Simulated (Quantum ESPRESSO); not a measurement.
# Li₂S: infrared lines

Li₂S, cubic, space group Fm3̄m (No. 225); a = 5.567 Å. Zone-centre modes computed with LDA in Quantum ESPRESSO (a plane-wave cutoff of 1007 eV and 8 × 8 × 8 k-points), at the computed lattice constants. Each line is drawn with a width of 12 cm⁻¹, chosen for the plot; the lines are those of transverse modes, and the longitudinal ones of polar modes lie higher.

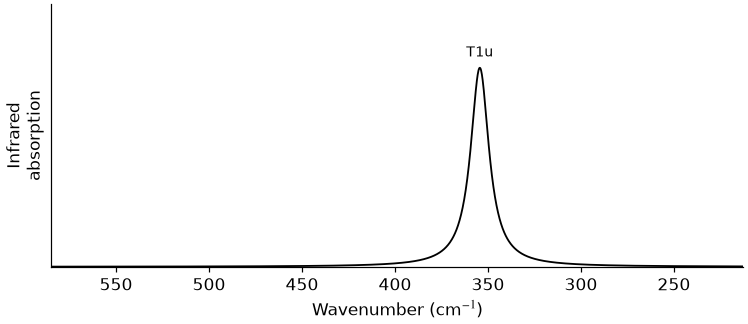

**At which wavenumber is the strongest infrared line?** 354.4 cm⁻¹.

**How many lines does the infrared spectrum show, counting those above 3 % of the strongest?** One, although there are 6 optical modes at the zone centre.

```
frequency (cm⁻¹)  modes  symmetry  infrared (strongest = 100)
           354.4      3       T1u                         100
           399.8      3       T2g                           0
```

Wall times in the study that this comes from, which may hold more runs than are used here (LDA, Li2S, 3 atoms, k-mesh 8×8×8, cutoff 74 Ry), on shared hosts:

| program | run | hardware | wall time |
| --- | --- | --- | --- |
| Quantum ESPRESSO's pw.x | SCF | 4 MPI ranks of Arm Neoverse N1 | 11 s |
| Quantum ESPRESSO's ph.x | phonons by linear response | 4 MPI ranks of Arm Neoverse N1 | 4.1 min |
| Quantum ESPRESSO's dynmat.x | zone-centre modes, IR and Raman | 1 thread of Arm Neoverse N1 | 0.48 s |

Each time is that of one step. Some steps read the files of earlier runs, which need not all be listed here.

[This study's Quantum ESPRESSO runs used version 7.5.]
